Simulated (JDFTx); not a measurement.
**Density-of-states run of CoCN**

System: CoCN (R3m, 3 atoms in the cell).
Method: Kohn-Sham DFT of a periodic cell, PBE, DFT+U, PseudoDojo-SR-PBE-0.5-standard, spin-polarised (JDFTx 1.7.0 (patched build)).

The structure derives from a Materials Project entry.

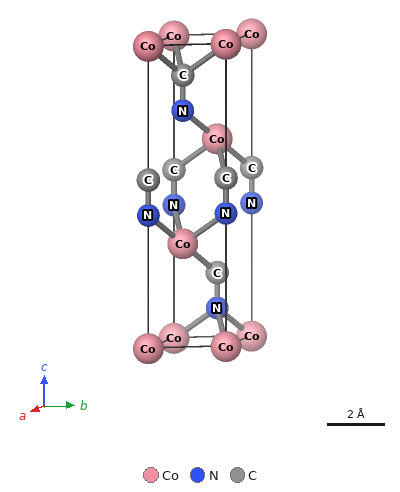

*The input geometry (ball-and-stick view of the cell 3 times as large as that of the calculation, set on its symmetry axes, seen slightly off an axis). An atom can appear more than once, as a periodic image.*

Results in brief

- outcome: converged
- space group (tolerance 0.01 Å): R3m (160)
- electrons treated: 26
- free energy: −4300.8933 eV
- Fermi energy: 13.756 eV
- gap on the k-point mesh: none (metallic)
- net moment of the cell: 0.00 μB
- integrated absolute moment: 0.00 μB
- pressure: −2.60 GPa
- largest force (length of the vector): 0.230 eV/Å
- hardware: 1 thread of AMD EPYC (Zen 5), 32 GiB of memory available, shared host
- wall time: 2.3 min
- peak memory: 0.31 GiB

Points of doubt noted for this run: coarse mesh.

Input file
```
lattice \
    2.6493737846    -2.6493737846     0.0000000000 \
    1.5296166678     1.5296166678    -3.0592333355 \
    6.8163135636     6.8163135636     6.8163135636
coords-type Cartesian
ion Co     0.0000000000     0.0000000000     0.0512245964 1
ion N      0.0000000000     0.0000000000    11.4889101440 1
ion C      0.0000000000     0.0000000000     9.0972770884 1

ion-species pseudo/Co.upf
ion-species pseudo/N.upf
ion-species pseudo/C.upf
elec-cutoff 48 384
elec-ex-corr gga-PBE
kpoint-folding 6 6 6
elec-smearing Fermi 0.0018374661
elec-n-bands 21
spintype z-spin
initial-magnetic-moments Co 2
elec-initial-magnetization 2 no
add-U Co d 0.146997
electronic-SCF nIterations 100 energyDiffThreshold 1e-08
electronic-minimize nIterations 30 energyDiffThreshold 1e-7
converge-empty-states yes
forces-output-coords Cartesian
density-of-states Esigma 0.002 \
  Total \
  OrthoOrbital Co 1 1s \
  OrthoOrbital Co 1 2s \
  OrthoOrbital Co 1 p \
  OrthoOrbital Co 1 d \
  OrthoOrbital N 1 s \
  OrthoOrbital N 1 p \
  OrthoOrbital C 1 s \
  OrthoOrbital C 1 p

dump-name run.$VAR
dump End Ecomponents EigStats BandEigs Kpoints Forces Stress DOS ElecDensity Dtot
```

Launch command:
```bash
jdftx -c 1 -i CoCN.in -o CoCN.out
```

The program's output
```
*************** JDFTx 1.7.0 (patched build) ***************

Input parsed successfully to the following command list (including defaults):
[... the input with its defaults ...]

---------- Setting up symmetries ----------

Non-trivial transmission matrix:
[   1   0   0  ]
[  -1   1   0  ]
[   0  -1   1  ]
with reduced lattice vectors:
[      5.298748     -2.649374      0.000000  ]
[      0.000000      4.588850     -3.059233  ]
[      0.000000      0.000000      6.816314  ]

Found 12 point-group symmetries of the bravais lattice
Found 6 space-group symmetries with basis
Applied RMS atom displacement 2.40882e-11 bohrs to make symmetries exact.

---------- Initializing the Grid ----------
R =
[      2.64937     -2.64937            0  ]
[      1.52962      1.52962     -3.05923  ]
[      6.81631      6.81631      6.81631  ]
unit cell volume = 165.74
G =
[    1.18579   0.684614   0.307262  ]
[   -1.18579   0.684614   0.307262  ]
[ -1.94452e-17   -1.36923   0.307262  ]
Minimum fftbox size, Smin = [  68  68  68  ]
Chosen fftbox size, S = [  70  70  70  ]

---------- Initializing tighter grid for wavefunction operations ----------
R =
[      2.64937     -2.64937            0  ]
[      1.52962      1.52962     -3.05923  ]
[      6.81631      6.81631      6.81631  ]
unit cell volume = 165.74
G =
[    1.18579   0.684614   0.307262  ]
[   -1.18579   0.684614   0.307262  ]
[ -1.94452e-17   -1.36923   0.307262  ]
Minimum fftbox size, Smin = [  48  48  48  ]
Chosen fftbox size, S = [  48  48  48  ]

---------- Exchange Correlation functional ----------
Initalized PBE GGA exchange.
Initalized PBE GGA correlation.

---------- Setting up pseudopotentials ----------
Width of ionic core gaussian charges (only for fluid interactions / plotting) set to 0

Reading pseudopotential file 'pseudo/Co.upf':
  'Co' pseudopotential, 'PBE' functional
  Generated using ONCVPSP code by D. R. Hamann
  17 valence electrons, 4 orbitals, 6 projectors, 1001 radial grid points, with lMax = 2
    3S    l: 0   occupation:  2.0   eigenvalue: -3.763303
    3P    l: 1   occupation:  6.0   eigenvalue: -2.412101
    3D    l: 2   occupation:  7.0   eigenvalue: -0.301498
    4S    l: 0   occupation:  2.0   eigenvalue: -0.201022
  Core radius for overlap checks: 1.60 bohrs.

Reading pseudopotential file 'pseudo/N.upf':
  'N' pseudopotential, 'PBE' functional
  Generated using ONCVPSP code by D. R. Hamann
  5 valence electrons, 2 orbitals, 4 projectors, 1001 radial grid points, with lMax = 1
    2S    l: 0   occupation:  2.0   eigenvalue: -0.682907
    2P    l: 1   occupation:  3.0   eigenvalue: -0.260548
  Core radius for overlap checks: 1.31 bohrs.

Reading pseudopotential file 'pseudo/C.upf':
  'C' pseudopotential, 'PBE' functional
  Generated using ONCVPSP code by D. R. Hamann
  4 valence electrons, 2 orbitals, 4 projectors, 1001 radial grid points, with lMax = 1
    2S    l: 0   occupation:  2.0   eigenvalue: -0.505335
    2P    l: 1   occupation:  2.0   eigenvalue: -0.194238
  Core radius for overlap checks: 1.21 bohrs.

Initialized 3 species with 3 total atoms.

Folded 1 k-points by 6x6x6 to 216 k-points.

---------- Setting up k-points, bands, fillings ----------
Adding inversion symmetry to k-mesh for non-inversion-symmetric unit cell.
Reduced to 32 k-points under symmetry.
Computing the number of bands and number of electrons
Calculating initial fillings.
nElectrons:  26.000000   nBands: 21   nStates: 64

----- Setting up reduced wavefunction bases (one per k-point) -----
average nbasis = 2632.560 , ideal nbasis = 2632.586

----- Initializing Supercell corresponding to k-point mesh -----
Lattice vector linear combinations in supercell:
[   6   0   0  ]
[   0   6   0  ]
[   0   0   6  ]
Supercell lattice vectors:
[  15.8962  -15.8962  0  ]
[  9.1777  9.1777  -18.3554  ]
[  40.8979  40.8979  40.8979  ]

---------- Setting up ewald sum ----------
Optimum gaussian width for ewald sums = 1.921352 bohr.
Real space sum over 2197 unit cells with max indices [  6  6  6  ]
Reciprocal space sum over 3375 terms with max indices [  7  7  7  ]

---------- Allocating electronic variables ----------
Initializing wave functions:  linear combination of atomic orbitals
Note: number of bands (21) exceeds available atomic orbitals (18)
Co (M=2) pseudo-atom majority spin occupations:   s ( 1 0.5 )  p ( 3 )  d ( 5 )
Co (M=2) pseudo-atom minority spin occupations:   s ( 1 0 )  p ( 3 )  d ( 3.5 )
N pseudo-atom occupations:   s ( 2 )  p ( 3 )
C pseudo-atom occupations:   s ( 2 )  p ( 2 )
	FillingsUpdate:  mu: +0.922647949  nElectrons: 26.000000  magneticMoment: [ Abs: 0.16848  Tot: +0.11382 ]
LCAOMinimize: Iter:   0  F: -149.8691044465232949  |grad|_K:  2.471e-02  alpha:  1.000e+00
	FillingsUpdate:  mu: +0.950259285  nElectrons: 26.000000  magneticMoment: [ Abs: 0.09749  Tot: -0.00654 ]
LCAOMinimize: Iter:   1  F: -153.5280299789357059  |grad|_K:  1.598e-02  alpha:  2.507e-01  linmin: -9.765e-02  cgtest:  8.575e-01
LCAOMinimize: Encountered beta<0, resetting CG.
[... 34 lines of inner loops ...]
LCAOMinimize: Iter:  16  F: -157.9476671919778994  |grad|_K:  3.535e-06  alpha:  7.927e-01  linmin:  2.017e-04  cgtest:  4.196e-02
	FillingsUpdate:  mu: +0.532323250  nElectrons: 26.000000  magneticMoment: [ Abs: 0.03130  Tot: +0.00705 ]
LCAOMinimize: Iter:  17  F: -157.9476672413710787  |grad|_K:  2.241e-06  alpha:  2.804e-01  linmin:  1.726e-04  cgtest: -9.596e-05
LCAOMinimize: Converged (|Delta F|<1.000000e-06 for 2 iters).

-------- Electronic minimization -----------
Will mix electronic density at each iteration.
	FillingsUpdate:  mu: +0.532323250  nElectrons: 26.000000  magneticMoment: [ Abs: 0.03130  Tot: +0.00705 ]
	FillingsUpdate:  mu: +0.523846857  nElectrons: 26.000000  magneticMoment: [ Abs: 0.03130  Tot: +0.00705 ]
SCF: Cycle:  0   F: -158.025967690942139   dF: -7.830e-02   |Residual|: 2.088e-01   |deigs|: 1.019e-01
	FillingsUpdate:  mu: +0.491689342  nElectrons: 26.000000  magneticMoment: [ Abs: 0.01680  Tot: +0.00846 ]
SCF: Cycle:  1   F: -157.989054701930854   dF: +3.691e-02   |Residual|: 2.648e-01   |deigs|: 4.252e-02
	FillingsUpdate:  mu: +0.506989168  nElectrons: 26.000000  magneticMoment: [ Abs: 0.01415  Tot: +0.00732 ]
SCF: Cycle:  2   F: -158.054541599007507   dF: -6.549e-02   |Residual|: 5.465e-02   |deigs|: 2.245e-02
	FillingsUpdate:  mu: +0.504882726  nElectrons: 26.000000  magneticMoment: [ Abs: 0.00882  Tot: +0.00611 ]
SCF: Cycle:  3   F: -158.054842598596167   dF: -3.010e-04   |Residual|: 1.027e-02   |deigs|: 2.444e-03
	FillingsUpdate:  mu: +0.505087192  nElectrons: 26.000000  magneticMoment: [ Abs: 0.00776  Tot: +0.00549 ]
SCF: Cycle:  4   F: -158.054905050595238   dF: -6.245e-05   |Residual|: 5.373e-03   |deigs|: 2.988e-04
	FillingsUpdate:  mu: +0.505521504  nElectrons: 26.000000  magneticMoment: [ Abs: 0.00624  Tot: +0.00437 ]
SCF: Cycle:  5   F: -158.054912851878782   dF: -7.801e-06   |Residual|: 1.408e-03   |deigs|: 4.568e-04
	FillingsUpdate:  mu: +0.505521499  nElectrons: 26.000000  magneticMoment: [ Abs: 0.00525  Tot: +0.00372 ]
SCF: Cycle:  6   F: -158.054913628181851   dF: -7.763e-07   |Residual|: 8.978e-04   |deigs|: 5.357e-05
	FillingsUpdate:  mu: +0.505520857  nElectrons: 26.000000  magneticMoment: [ Abs: 0.00393  Tot: +0.00282 ]
SCF: Cycle:  7   F: -158.054913888366315   dF: -2.602e-07   |Residual|: 3.812e-04   |deigs|: 3.896e-05
	FillingsUpdate:  mu: +0.505524344  nElectrons: 26.000000  magneticMoment: [ Abs: 0.00306  Tot: +0.00221 ]
SCF: Cycle:  8   F: -158.054913921997922   dF: -3.363e-08   |Residual|: 3.047e-04   |deigs|: 1.929e-05
	FillingsUpdate:  mu: +0.505536687  nElectrons: 26.000000  magneticMoment: [ Abs: 0.00134  Tot: +0.00095 ]
SCF: Cycle:  9   F: -158.054913951457337   dF: -2.946e-08   |Residual|: 1.483e-04   |deigs|: 3.004e-05
	FillingsUpdate:  mu: +0.505530191  nElectrons: 26.000000  magneticMoment: [ Abs: 0.00043  Tot: +0.00031 ]
SCF: Cycle: 10   F: -158.054913959680192   dF: -8.223e-09   |Residual|: 7.135e-05   |deigs|: 1.763e-05
	FillingsUpdate:  mu: +0.505526656  nElectrons: 26.000000  magneticMoment: [ Abs: 0.00013  Tot: +0.00008 ]
SCF: Cycle: 11   F: -158.054913961847944   dF: -2.168e-09   |Residual|: 2.482e-05   |deigs|: 1.218e-05
SCF: Converged (|Delta E|<1.000000e-08 for 2 iters).

Setting wave functions to eigenvectors of Hamiltonian
Converging empty states (this may take a while): |deigs|: 1.655e-04

# Stress tensor in Cartesian coordinates [Eh/a0^3]:
[  2.73938e-05            0            0  ]
[            0  2.73938e-05            0  ]
[            0            0  0.000210652  ]

# Ionic positions in cartesian coordinates:
ion Co  -0.000000000000000  -0.000000000033390   0.051224596400000 1
ion N   0.000000000000000   0.000000000022543  11.488910143999998 1
ion C  -0.000000000000000   0.000000000010847   9.097277088399998 1

# Forces in Cartesian coordinates:
force Co  -0.000000000000000   0.000000000000000   0.000290782985591 1
force N  -0.000000000000000   0.000000000000001  -0.004477387886469 1
force C   0.000000000000000  -0.000000000000000   0.004208137303279 1

# Energy components:
   Eewald =     -102.1178152408147071
       EH =       50.6856816136270112
     Eloc =     -143.7394124858680016
      Enl =      -20.1282753531272718
      Exc =      -33.2164404336669392
 Exc_core =       11.2408664869721875
       KE =       79.1291343661448678
        U =        0.0916946250609883
-------------------------------------
     Etot =     -158.0545664216718365
       TS =        0.0003475401761114
-------------------------------------
        F =     -158.0549139618479444

IonicMinimize: Iter:   0  F: -158.054913961847944  |grad|_K:  2.050e-03
IonicMinimize: None of the convergence criteria satisfied after 0 iterations.

#--- Lowdin population analysis ---
# oxidation-state Co +0.804
# magnetic-moments Co +0.000
# oxidation-state N -0.407
# magnetic-moments N +0.000
# oxidation-state C -0.270
# magnetic-moments C -0.000

Dumping 'run.eigStats' ...
	eMin: -2.959306 at state 31 ( [ +0.500000 +0.500000 +0.500000 ] spin 1 )
	HOMO: +0.504794 at state 43 ( [ +0.000000 +0.333333 -0.333333 ] spin -1 )
	mu  : +0.505533
	LUMO: +0.508108 at state 35 ( [ +0.000000 +0.000000 +0.500000 ] spin -1 )
	eMax: +1.204992 at state 0 ( [ +0.000000 +0.000000 +0.000000 ] spin 1 )
	HOMO-LUMO gap: +0.003314
	Optical gap  : +0.010084 at state 60 ( [ +0.333333 +0.333333 -0.333333 ] spin -1 )

WARNING: weighted densities of states are not symmetrized: those that the symmetries change (such as of
a px orbital, of one of several like atoms, of a slice or a sphere) need 'symmetries none'.
Done!
```

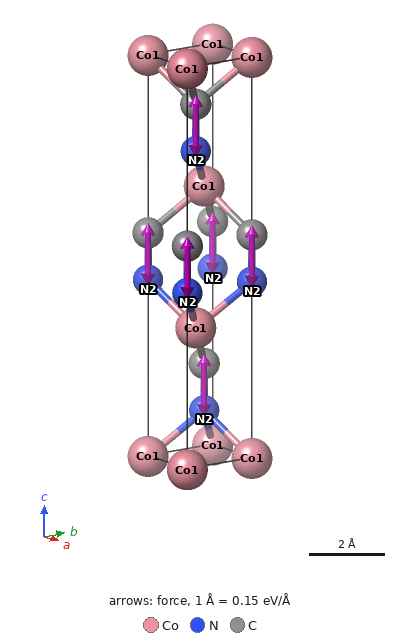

*Forces on the atoms as pink arrows (ball-and-stick view of the cell 3 times as large as that of the calculation, set on its symmetry axes, seen slightly off an axis; atoms are numbered from 1 in the order of the input); the smallest are left out.*

The largest act on N2 (0.23 eV/Å); C3 (0.22 eV/Å). The geometry is not a stationary point of this energy.

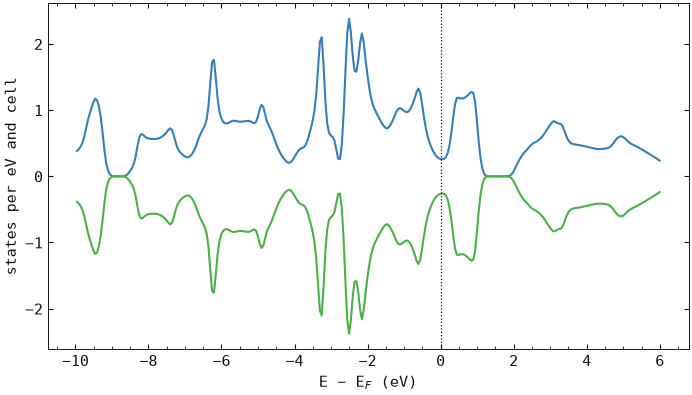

*Density of states from the levels on the mesh of the run, whose fine structure reflects that mesh, with energies from the Fermi level of the run (spin down drawn downwards).*

At the top of the window the curve may fall because the computed bands end.
